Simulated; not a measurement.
## Self-trapping of an added hole in Cs2PdCl4 (P4/mmm)

Aim: find out whether an added hole stays on one Cl atom in Cs2PdCl4 (P4/mmm) by distorting the lattice there, how its energy compares with the band edge, and how the answer depends on the level of theory. The model is a cell of 42 host atoms.

Main program and level: unnamed code; plane-wave PAW DFT, HSE06 form with 0.35 exact exchange; relaxation of all atoms of a supercell at fixed charge in a uniform background; PAW set soft_1.

In doubt: the hybrid run may have settled on a false gap or state, so the values of those runs are not to be relied on; a hybrid run on one k-point, which bears on gaps, levels and energies.

### Step 1. Starting point

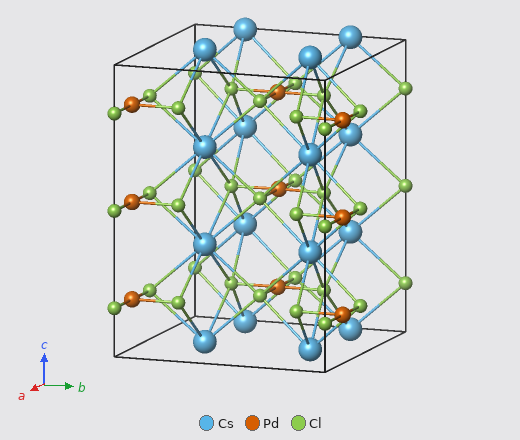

Start, viewed slightly off an axis; caesium blue, palladium orange, chlorine green. Some periodic images of atoms are drawn too.

The cell holds 42 atoms: 12 Cs, 6 Pd and 24 Cl. Cell: a = 10.466 Å, b = 10.466 Å, c = 13.812 Å, α = 90.0°, β = 90.0°, γ = 90.0°. It derives from Cs2PdCl4 (space group P4/mmm). Nearest the centre at fractional (0.719, 0.500, 0.667): Cl36 at 0.00 Å, Pd34 at 2.45 Å, Cl42 at 3.25 Å, Cl40 at 3.25 Å, Cs30 at 3.50 Å, Cs32 at 3.50 Å, Cs16 at 3.50 Å, Cs18 at 3.50 Å. The cell carries charge +1.

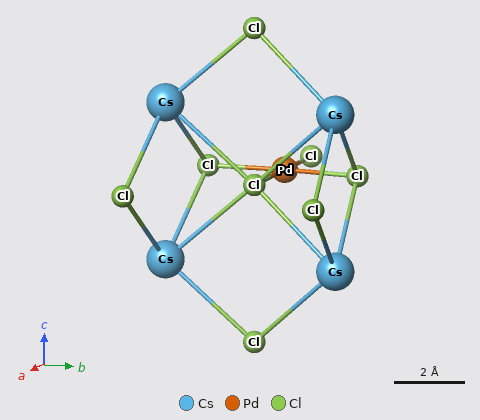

The atoms within 5 Å of the centre.

Screening for the image-charge correction: ε∞ = (2.83, 2.83, 2.47), ε0 = (5.24, 5.24, 4.62), computed on the host (DFPT, PBEsol).

The cell's shortest repeat is 10.5 Å.

The centre named in tables marks the trial (one Cl atom), and distances without another origin count from it. The distances above are those of the displaced start.

### Step 2. Relaxation with the hole, HSE06 (α = 0.35)

Semilocal functionals spread an added carrier through self-interaction, so the relaxation is made with exact exchange mixed in. The share of exact exchange was chosen, not fitted; 1/ε∞ of the host is 0.37. A carrier doesn't trap itself from the perfect lattice, where equivalent sites compete, so the atoms around the trial site start displaced and the spin starts there. The total moment is locked to that of one carrier.

File qp1_M1_trap.hrelax_smeared/input.yaml:

```yaml
crystal:
  lattice:
    - [7.40056238, 7.40056238, 0.0]
    - [-7.40056238, 7.40056238, 0.0]
    - [0.0, 0.0, 13.81248539]
  atoms:
    - { symbol: Cs, position: [0.25, 0.25, 0.166667] }
    - { symbol: Cs, position: [0.75, 0.75, 0.166667] }
    - { symbol: Cs, position: [0.25, 0.75, 0.166667] }
    - { symbol: Cs, position: [0.75, 0.25, 0.166667] }
    - { symbol: Pd, position: [0.0, 0.0, 0.0] }
    - { symbol: Pd, position: [0.5, 0.5, 0.0] }
    - { symbol: Cl, position: [0.219469, 0.0, 0.0] }
    - { symbol: Cl, position: [0.719469, 0.5, 0.0] }
    - { symbol: Cl, position: [0.280531, 0.5, 0.0] }
    - { symbol: Cl, position: [0.780531, 0.0, 0.0] }
    - { symbol: Cl, position: [0.0, 0.780531, 0.0] }
    - { symbol: Cl, position: [0.5, 0.280531, 0.0] }
    - { symbol: Cl, position: [0.0, 0.219469, 0.0] }
    - { symbol: Cl, position: [0.5, 0.719469, 0.0] }
    - { symbol: Cs, position: [0.25, 0.25, 0.5] }
    - { symbol: Cs, position: [0.75, 0.75, 0.5] }
    - { symbol: Cs, position: [0.25, 0.75, 0.5] }
    - { symbol: Cs, position: [0.75, 0.25, 0.5] }
    - { symbol: Pd, position: [0.0, 0.0, 0.333333] }
    - { symbol: Pd, position: [0.5, 0.5, 0.333333] }
    - { symbol: Cl, position: [0.219469, 0.0, 0.333333] }
    - { symbol: Cl, position: [0.719469, 0.5, 0.333333] }
    - { symbol: Cl, position: [0.280531, 0.5, 0.333333] }
    - { symbol: Cl, position: [0.780531, 0.0, 0.333333] }
    - { symbol: Cl, position: [0.0, 0.780531, 0.333333] }
    - { symbol: Cl, position: [0.5, 0.280531, 0.333333] }
    - { symbol: Cl, position: [0.0, 0.219469, 0.333333] }
    - { symbol: Cl, position: [0.5, 0.719469, 0.333333] }
    - { symbol: Cs, position: [0.25, 0.25, 0.833333] }
    - { symbol: Cs, position: [0.75, 0.75, 0.833333] }
    - { symbol: Cs, position: [0.25, 0.75, 0.833333] }
    - { symbol: Cs, position: [0.75, 0.25, 0.833333] }
    - { symbol: Pd, position: [0.0, 0.0, 0.666667] }
    - { symbol: Pd, position: [0.485677, 0.5, 0.666667] }
    - { symbol: Cl, position: [0.219469, 0.0, 0.666667] }
    - { symbol: Cl, position: [0.719469, 0.5, 0.666667], spin: 1.0 }
    - { symbol: Cl, position: [0.280531, 0.5, 0.666667] }
    - { symbol: Cl, position: [0.780531, 0.0, 0.666667] }
    - { symbol: Cl, position: [0.0, 0.780531, 0.666667] }
    - { symbol: Cl, position: [0.5, 0.280531, 0.666667] }
    - { symbol: Cl, position: [0.0, 0.219469, 0.666667] }
    - { symbol: Cl, position: [0.5, 0.719469, 0.666667] }
  host:
    repeats: [1, 1, 3]
    atoms:
      - { symbol: Cs, position: [0.25, 0.25, 0.5] }
      - { symbol: Cs, position: [0.75, 0.75, 0.5] }
      # ... 12 more atoms of the perfect host
total_charge: 1
basis:
  ecutwfc: 420
  xc_grid: 2
hamiltonian:
  xc: { preset: hse06, exx: 0.35 }
  pseudopotentials: { kind: paw, paw: { folder: soft_1 } }
kpoints:
  mp_grid: { grid: [1, 1, 1] }
magnetization:
  spin_polarized: true
  initial_magnetization: 1
  spin_locking: { lock_magnetization: hard }
scf:
  occupations: { method: fermi_dirac, width: 0.01 }
  max_iter: 80
output:
  forces: true
  charged_corrections:
    epsilon: [2.83, 2.83, 2.47]
    static_epsilon: [5.24, 5.24, 4.62]
    defect_position: [0.719469, 0.5, 0.666667]
relax:
  f_tol: 0.03
  max_steps: 45
  random_displacement: { amplitude: 0.02, seed: 3367 }
checkpoint:
  write: "../qp1_M1_trap.hrelax_smeared.run"
  compress: false
  write_wavefunctions: true
  write_every: 100000
```

Run with:

```console
dft run input.yaml --threads 8 --pin off --max-ram 17899MiB --backend cpu --events-out ev --progress --plain --runs-dir out
```

Numbers of over 12 decimals in the logs are rounded to 6 here.

What it wrote:

```text
[... repeated set-up lines and file paths are left out, and long positions are rounded to six places ...]
exact exchange: scf.exx.singularity resolves to wigner_seitz, which cuts the screened interaction at the faces of the exchange supercell's Wigner-Seitz cell, so that each pair interacts once, at the shortest of its separations (the periodic images that this [...]
Engine: dft, aarch64-unknown-linux-gnu
Pseudopotentials: kind: paw
Pseudopotential: Cs, paw, valence charge 9, recommended cutoff 420 eV (normal), soft_1/Cs.paw
Pseudopotential: Pd, paw, valence charge 18, recommended cutoff 420 eV (normal), soft_1/Pd.paw
Pseudopotential: Cl, paw, valence charge 7, recommended cutoff 420 eV (normal), soft_1/Cl.paw
Functional definition: unnamed
  parameter a_1 = 0.35
  parameter omega_1 = 0.207870/angstrom
  exchange = pbe_x + (-a_1)*pbe_x_sr(omega_1) + a_1*exact_x_sr(omega_1)
  correlation = pbe_c
Crystal: 42 atoms, lattice volume = 1512.973 Å³
Basis set: ecut = 420 eV, 29571 PW (Γ), exchange–correlation on 144×144×192 points (8 copies of the dense FFT grid, shifted against one another)
Bands: 234, of which v1, the nominal top of the filled ones, is band 192 counted from 1 (191 counted from 0)
Symmetry: 1 space group operations
k-points: 1
Non-local potential: Cs, projectors of the file, l = 0: 3, l = 1: 2, l = 2: 2, l = 3: 2
Non-local potential: Pd, projectors of the file, l = 0: 2, l = 1: 2, l = 2: 2, l = 3: 1
Non-local potential: Cl, projectors of the file, l = 0: 2, l = 1: 2, l = 2: 1
PAW form: soft (Blöchl's): semilocal exchange-correlation on the pseudo side does not see the compensation charge
PAW frozen core: Cs, regenerated for the run's functional, and the local potential with it (the file was generated under x = pbe(κ = 0.804, μ = 0.219515), c = pbe(β = 0.066725))
PAW frozen core: Pd, regenerated for the run's functional, and the local potential with it (the file was generated under x = pbe(κ = 0.804, μ = 0.219515), c = pbe(β = 0.066725))
PAW frozen core: Cl, regenerated for the run's functional, and the local potential with it (the file was generated under x = pbe(κ = 0.804, μ = 0.219515), c = pbe(β = 0.066725))
PAW one-centre angular grid: Cs, 194 points (default); XC on 96 Gauss nodes
PAW one-centre angular grid: Pd, 590 points (default); XC on 64 Gauss nodes
PAW one-centre angular grid: Cl, 110 points (default); XC on 64 Gauss nodes
Initial density: superposition of atomic densities (chi_scale 0.1, normalization cell, long waves kept (reshape's long-wave potential 0.03 eV rms))
Starting moments: Σ|m| = 1 μB on 1 of 42 sites
Initial wavefunctions: pseudopotential atomic-orbital guess
Functional: x = pbe(κ = 0.804, μ = 0.219515), c = pbe(β = 0.066725), warm-up for x = pbe(κ = 0.804, μ = 0.219515) + 0.35 (exact − pbe) at short range (hse, ω = 0.207870 Å⁻¹), c = pbe(β = 0.066725)
iter 1 solved again at ethr=3.40e-2 eV; its pass at ethr=1.00e-1 eV (dr2=1.30e2 eV) is discarded
SCF iter   1: F=—  HF=-135889.980706 eV  |F-HF|=—  |Δ(HF+E_count)|=         —  Δρ=3.58e-2 (↑3.26e-2 ↓3.58e-2)  dr2=1.31e2  dr2_m=3.39e-1  M=1.000 μB ∫|m|=1.115 μB  β_m=0.30  ethr=3.40e-2  ⟨swp⟩=7.0  Hψ=2445  notcnv=0
preconditioner: auto → none  [insulator: Δε(μ)=0.050 eV  Ē_g=10.055 eV  σ=0.010 eV  W_gap=0.85  n_scr=252 (ndim 8)  ℏωp=16.8 eV  f_vac=0.111  D(μ)=15.85/eV (n_scr^D=66)]
SCF iter   2: F=—  HF=-135867.387662 eV  |F-HF|=—  |Δ(HF+E_count)|=    2.26e1  Δρ=2.32e-2 (↑2.21e-2 ↓2.32e-2)  dr2=4.39e1  dr2_m=1.42e-1  M=1.000 μB ∫|m|=1.155 μB  β_m=0.27  ethr=3.40e-2  ⟨swp⟩=6.0  Hψ=1255  notcnv=0
SCF iter   3: F=—  HF=-135859.446775 eV  |F-HF|=—  |Δ(HF+E_count)|=    7.94e0  Δρ=1.01e-2 (↑1.00e-2 ↓1.01e-2)  dr2=5.29e0  dr2_m=1.24e-1  M=1.000 μB ∫|m|=1.079 μB  β_m=0.36  ethr=1.15e-2  ⟨swp⟩=5.5  Hψ=1065  notcnv=0
SCF iter   4: F=—  HF=-135858.909636 eV  |F-HF|=—  |Δ(HF+E_count)|=   5.37e-1  Δρ=1.10e-2 (↑4.99e-3 ↓1.10e-2)  dr2=7.28e0  dr2_m=2.61e-1  M=1.000 μB ∫|m|=1.132 μB  β_m=0.30  ethr=1.38e-3  ⟨swp⟩=13.0  Hψ=1564  notcnv=0
SCF iter   5: F=—  HF=-135858.034814 eV  |F-HF|=—  |Δ(HF+E_count)|=   8.75e-1  Δρ=1.07e-2 (↑3.52e-3 ↓1.07e-2)  dr2=4.84e0  dr2_m=3.27e-1  M=1.000 μB ∫|m|=1.088 μB  β_m=0.28  ethr=1.38e-3  ⟨swp⟩=7.0  Hψ=1154  notcnv=0  defer=4
SCF iter   6: F=—  HF=-135858.055263 eV  |F-HF|=—  |Δ(HF+E_count)|=   2.04e-2  Δρ=6.99e-3 (↑3.21e-3 ↓6.99e-3)  dr2=2.60e0  dr2_m=1.12e-1  M=1.000 μB ∫|m|=1.101 μB  β_m=0.23  ethr=1.26e-3  ⟨swp⟩=6.0  Hψ=1051  notcnv=0  defer=2
SCF iter   7: F=—  HF=-135858.045276 eV  |F-HF|=—  |Δ(HF+E_count)|=   9.99e-3  Δρ=9.93e-3 (↑2.25e-3 ↓9.93e-3)  dr2=4.88e0  dr2_m=2.72e-1  M=1.000 μB ∫|m|=1.114 μB  β_m=0.16  ethr=6.78e-4  ⟨swp⟩=6.0  Hψ=1030  notcnv=0  defer=2
SCF iter   8: F=—  HF=-135857.877401 eV  |F-HF|=—  |Δ(HF+E_count)|=   1.68e-1  Δρ=8.41e-3 (↑1.51e-3 ↓8.41e-3)  dr2=3.07e0  dr2_m=2.42e-1  M=1.000 μB ∫|m|=1.112 μB  β_m=0.49  ethr=6.78e-4  ⟨swp⟩=4.0  Hψ=965  notcnv=0
SCF iter   9: F=—  HF=-135858.035656 eV  |F-HF|=—  |Δ(HF+E_count)|=   1.58e-1  Δρ=9.42e-3 (↑1.95e-3 ↓9.42e-3)  dr2=4.44e0  dr2_m=2.47e-1  M=1.000 μB ∫|m|=1.110 μB  β_m=0.35  ethr=6.78e-4  ⟨swp⟩=5.0  Hψ=1054  notcnv=0
SCF iter  10: F=—  HF=-135857.935325 eV  |F-HF|=—  |Δ(HF+E_count)|=   1.00e-1  Δρ=6.76e-3 (↑7.34e-4 ↓6.76e-3)  dr2=2.22e0  dr2_m=1.48e-1  M=1.000 μB ∫|m|=1.110 μB  β_m=0.30  ethr=6.78e-4  ⟨swp⟩=5.0  Hψ=1000  notcnv=0
SCF iter  11: F=—  HF=-135857.986819 eV  |F-HF|=—  |Δ(HF+E_count)|=   5.15e-2  Δρ=9.43e-3 (↑8.60e-4 ↓9.43e-3)  dr2=4.24e0  dr2_m=2.78e-1  M=1.000 μB ∫|m|=1.125 μB  β_m=0.19  ethr=5.81e-4  ⟨swp⟩=3.0  Hψ=944  notcnv=0
SCF iter  12: F=—  HF=-135857.779866 eV  |F-HF|=—  |Δ(HF+E_count)|=   2.07e-1  Δρ=3.73e-3 (↑6.18e-4 ↓3.73e-3)  dr2=6.55e-1  dr2_m=4.01e-2  M=1.000 μB ∫|m|=1.078 μB  β_m=0.22  ethr=5.81e-4  ⟨swp⟩=4.0  Hψ=946  notcnv=0
SCF iter  13: F=—  HF=-135857.781267 eV  |F-HF|=—  |Δ(HF+E_count)|=   1.40e-3  Δρ=5.04e-3 (↑4.15e-4 ↓5.04e-3)  dr2=1.08e0  dr2_m=8.27e-2  M=1.000 μB ∫|m|=1.090 μB  β_m=0.18  ethr=1.71e-4  ⟨swp⟩=7.0  Hψ=1062  notcnv=0  defer=2
SCF iter  14: F=—  HF=-135857.754094 eV  |F-HF|=—  |Δ(HF+E_count)|=   2.72e-2  Δρ=3.63e-3 (↑3.25e-4 ↓3.63e-3)  dr2=5.59e-1  dr2_m=4.40e-2  M=1.000 μB ∫|m|=1.077 μB  β_m=0.20  ethr=1.71e-4  ⟨swp⟩=3.0  Hψ=938  notcnv=0  defer=2
SCF iter  15: F=—  HF=-135857.754354 eV  |F-HF|=—  |Δ(HF+E_count)|=   2.60e-4  Δρ=2.71e-3 (↑2.42e-4 ↓2.71e-3)  dr2=3.23e-1  dr2_m=2.60e-2  M=1.000 μB ∫|m|=1.075 μB  β_m=0.18  ethr=1.46e-4  ⟨swp⟩=4.0  Hψ=942  notcnv=0  defer=2
[...]
SCF iter   9: F=—  HF=-135988.705712 eV  |F-HF|=—  |Δ(HF+E_count)|=   1.14e-9  Δρ=2.57e-7 (↑5.29e-8 ↓2.57e-7)  dr2=9.86e-10  dr2_m=2.74e-10  M=1.000 μB ∫|m|=1.173 μB  β_m=0.83  ethr=8.80e-12 (applied; sched 1.00e-12)  ⟨swp⟩=6.0  Hψ=870  notcnv=0
SCF iter  10: F=—  HF=-135988.705712 eV  |F-HF|=—  |Δ(HF+E_count)|=   1.66e-9  Δρ=1.68e-7 (↑7.48e-8 ↓1.68e-7)  dr2=8.23e-10  dr2_m=1.02e-10  M=1.000 μB ∫|m|=1.173 μB  β_m=0.91  ethr=8.81e-12 (applied; sched 1.00e-12)  ⟨swp⟩=4.5  Hψ=863  notcnv=0
SCF iter  11: F=—  HF=-135988.705712 eV  |F-HF|=—  |Δ(HF+E_count)|=   1.11e-9  Δρ=1.43e-7 (↑9.75e-8 ↓1.43e-7)  dr2=1.09e-9  dr2_m=4.57e-11  M=1.000 μB ∫|m|=1.173 μB  β_m=0.82  ethr=8.75e-12 (applied; sched 1.00e-12)  ⟨swp⟩=5.5  Hψ=864  notcnv=0
SCF iter  12: F=-135988.705712 eV  HF=-135988.705712 eV  |F-HF|=2.04e-10  |Δ(HF+E_count)|=  9.31e-10  Δρ=8.73e-8 (↑5.67e-8 ↓8.73e-8)  dr2=3.35e-10  dr2_m=2.45e-11  M=1.000 μB ∫|m|=1.173 μB  ethr=8.77e-12 (applied; sched 1.00e-12)  ⟨swp⟩=5.5  Hψ=869  notcnv=0
SCF 38 converged in 12 iterations: F = -135988.705712 eV  dr2 = 3.35e-10
  Residual-converged pass: ⟨swp⟩=3.0  Hψ=1004  notcnv=0  max |occ|·‖R‖ = 4.1e-7 eV (tolerance 4.5e-7 eV)  dr2=4.15e-10  dr2_m=2.53e-11  dr2_onsite=1.71e-11  max |Δocc| = 4.8e-20
hybrid outer 2: dexx = +1.118e-5 eV, tail = 3.14e-7 eV, Δε = 3.40e-3 eV (about 3.44e-4 eV left of the loop's levels), ΔF = 2.83e-1 eV/Å (tail 5.45e-2)
SCF iter   1: F=—  HF=-135988.705710 eV  |F-HF|=—  |Δ(HF+E_count)|=         —  Δρ=9.21e-7 (↑9.21e-7 ↓9.09e-7)  dr2=5.30e-8  dr2_m=2.98e-10  M=1.000 μB ∫|m|=1.173 μB  β_m=0.30  ethr=2.01e-10  ⟨swp⟩=13.0  Hψ=1567  notcnv=0
SCF iter   2: F=—  HF=-135988.705710 eV  |F-HF|=—  |Δ(HF+E_count)|=   6.29e-9  Δρ=6.18e-7 (↑6.18e-7 ↓6.15e-7)  dr2=1.91e-8  dr2_m=2.59e-10  M=1.000 μB ∫|m|=1.173 μB  β_m=0.48  ethr=1.33e-11  ⟨swp⟩=3.0  Hψ=872  notcnv=0
SCF iter   3: F=—  HF=-135988.705710 eV  |F-HF|=—  |Δ(HF+E_count)|=   4.63e-9  Δρ=2.42e-7 (↑1.81e-7 ↓2.42e-7)  dr2=4.36e-9  dr2_m=1.04e-10  M=1.000 μB ∫|m|=1.173 μB  β_m=0.51  ethr=1.02e-11 (applied; sched 4.95e-12)  ⟨swp⟩=3.5  Hψ=999  notcnv=0  defer=1
SCF iter   4: F=-135988.705710 eV  HF=-135988.705710 eV  |F-HF|=1.16e-10  |Δ(HF+E_count)|=   1.72e-9  Δρ=1.34e-7 (↑5.78e-8 ↓1.34e-7)  dr2=2.36e-10  dr2_m=6.65e-11  M=1.000 μB ∫|m|=1.173 μB  ethr=8.76e-12 (applied; sched 1.07e-12)  ⟨swp⟩=4.5  Hψ=868  notcnv=0  defer=1
SCF 39 converged in 4 iterations: F = -135988.705710 eV  dr2 = 2.36e-10
  Residual-converged pass: ⟨swp⟩=3.0  Hψ=1037  notcnv=0  max |occ|·‖R‖ = 5.0e-7 eV (tolerance 5.5e-7 eV)  dr2=2.47e-10  dr2_m=6.82e-11  dr2_onsite=3.82e-11  max |Δocc| = 1.8e-22
hybrid outer 3: dexx = +9.950e-9 eV, tail = 1.60e-9 eV, Δε = 3.40e-5 eV (about 1.01e-5 eV left of the loop's levels), ΔF = 9.67e-3 eV/Å (tail 3.64e-3)
this state was not tested for a lower state beside it, because the functional holds exact exchange (a hybrid, or Hartree-Fock), whose exchange loop this test does not read (fock_operator); [...]
relax step   7: F+E_penalty+E_count = -135988.70571036 eV  Δ(F+E_penalty+E_count) = -2.340e-3 eV  max|allowed force component| = 2.194e-2 eV/Å  Δτ_max = 0.0120 Å  (21 SCF iters, accepted)
hybrid SCF converged: 3 outer / 21 inner (+0 warm-up), last move |dexx| = 9.95e-9 eV, tail = 1.60e-9 eV
Magnetization: 1.0000 μB (192.0000 up, 191.0000 down)
Absolute magnetization: 1.1723 μB (∫|ρ↑−ρ↓|, with the PAW one-centre terms)
Spin contamination: 0.0070 ħ² per cell (⟨S²⟩ above its minimum at these occupations)
Per-site moments (μB) at R_I (Å): [(1.516884507774721e-5, 1.440268), (1.5159213636239846e-5, 1.439834), (1.5210558241860698e-5, 1.440198), [... 39 left out ...]
Free energy (F): -135988.705710 eV
Harris-Foulkes:  -135988.705710 eV  (|F-HF|=1.16e-10)
Internal energy: -135988.705710 eV  (E = F + TS)
E sigma→0 (E₀):  -135988.705710 eV
Fermi energy:    1.225788 (↑ 2.284132, ↓ 1.222811) eV
--- Per-component energies (eV) ---
  E_band       = -4711.922495
  E_kinetic    = 8092.913300
  E_local      = -39872.327342  (includes V_loc(G=0)·N_el)
  E_nonlocal   = 3246.801886
  E_hartree    = 16483.554097
  E_xc         = -4030.706597
  E_vxc        = -3955.776787  (∫ρ·V_xc dr)
  E_exx        = -1382.950165  (= α·E_x^exact, valence–valence)
  E_paw        = -99693.998495  (= ΣΔE_a)
  E_vpaw       = -2424.744713  (= ΣTr[D̂ρ^β])
  E_aug_tail   = 0.003901  (compensation charges beyond the density's cutoff)
  E_ewald      = -18820.971815
  E_core_change = -11.024480  (= ΣΔE_core)
  E_smearing   = -0.000000  (= −TS)
  E_closure    = 0.000001  (closes the sum)
  E_deformation_potential = 9.832619  (in the stress; not in F)
  Σ components = -135988.705710   (vs F -135988.705710, Δ=0.00e0)
--- Forces (eV/Å), atoms counted from 1 ---
  atom   1  Cs    -0.00023302     0.00107623    -0.00047985
  atom   2  Cs    -0.00034477    -0.00170173    -0.00098054
  [... 13 atoms left out ...]
  atom  16  Cs     0.00019893    -0.00014289    -0.00753454
  [... 1 atom left out ...]
  atom  18  Cs     0.00039889     0.00098698    -0.00791630
  [... 11 atoms left out ...]
  atom  30  Cs     0.00151549     0.00427016     0.00623364
  [... 1 atom left out ...]
  atom  32  Cs     0.00450509     0.00217762     0.00682826
  [... 1 atom left out ...]
  atom  34  Pd    -0.02193744    -0.01997395    -0.00422825
  [... 1 atom left out ...]
  atom  36  Cl     0.01036349     0.00952116     0.00154142
  [... 2 atoms left out ...]
  atom  39  Cl     0.00245442    -0.00266171     0.00392688
  atom  40  Cl     0.00445433     0.00100801    -0.00172284
  atom  41  Cl    -0.00469570     0.00406151     0.00061101
  atom  42  Cl     0.00178917     0.00379436    -0.00428417
  max |Σ_I F_I| component: 6.00e-5 eV/Å
--- Charged-cell corrections in eV (Makov–Payne, q = +1.000 e, ε = [5.240, 5.240, 4.620]) ---
  F (periodic)     = -135988.705710  (uncorrected; the corrections below are reported, never added to it)
  E_corr1          = +0.339363  (monopole, q²α_M/2ε̄L, of the cell on which ε is isotropic)
  F Makov-Payne    = -135988.366348  (F + E_corr1; no measured alignment; for a localised charge, not one spread in a band: unchecked)
  no potential alignment in this run, which stands beside a crystal: run the host's input off dft write-host-input, and read the two finished runs by dft place-levels (neither reads a slab, a wire or a sheet, whose cell leaves a vacuum)
--- Band table (eV) ---
  k-point 0 ↑: bands = ["-91.2267", "-88.0924", "-87.9106", "-87.9084", [... 204 left out ...] "9.0387", "9.1772", "9.3150", "9.4492"]
  k-point 0 ↓: bands = ["-90.4770", "-88.0924", "-87.9071", "-87.9052", [... 204 left out ...] "9.0447", "9.1865", "9.3198", "9.4532"]
  guard bands above this table: 22 of the run's 234 bands. The solve was not asked for them (output.publish_guard_bands: true or output.eigenvalues: true publishes all)
--- Relaxed structure (7 steps of the walk, 7 accepted, 0 SCFs on fresh bases) ---
  F+E_penalty+E_count = -135988.70571036 eV   max|allowed force component| = 2.194e-2 eV/Å
  atoms:
    - { symbol: Cs, position: [0.242919, 0.245261, 0.166593] }
    - { symbol: Cs, position: [0.756330, 0.754869, 0.166647] }
    [... 13 atoms left out ...]
    - { symbol: Cs, position: [0.738397, 0.743795, 0.493933] }
    [... 1 atom left out ...]
    - { symbol: Cs, position: [0.738671, 0.256026, 0.493937] }
    [... 11 atoms left out ...]
    - { symbol: Cs, position: [0.738870, 0.743576, 0.839360] }
    [... 1 atom left out ...]
    - { symbol: Cs, position: [0.738736, 0.256168, 0.839315] }
    [... 1 atom left out ...]
    - { symbol: Pd, position: [0.499540, 0.499871, 0.666838] }
    [... 1 atom left out ...]
    - { symbol: Cl, position: [0.719926, 0.499929, 0.666608] }
    [... 2 atoms left out ...]
    - { symbol: Cl, position: [-0.000438, 0.787830, 0.665680] }
    - { symbol: Cl, position: [0.499514, 0.279672, 0.666727] }
    - { symbol: Cl, position: [-0.000371, 0.211886, 0.666193] }
    - { symbol: Cl, position: [0.499420, 0.720080, 0.667040] }
```

The job ended after 58 min (8 threads of Arm Neoverse V2, shared host; peak memory 4.6 GiB; 7.3 h of CPU time).

[end of part 1 of 3]

[Logs are printed without paths, hosts, clocks, repeated set-up lines and the standing remarks that a program may print on its own settings, such as how far it seeks lower states.]

[Hosts, paths, dates, database ids (printed as entryN), source tags and the programs' standing remarks are cut or masked in the printed files.]

[For some hosts the program warned that the k-mesh of the response run may be too coarse for force constants and the static dielectric constant; such warnings are not shown here.]
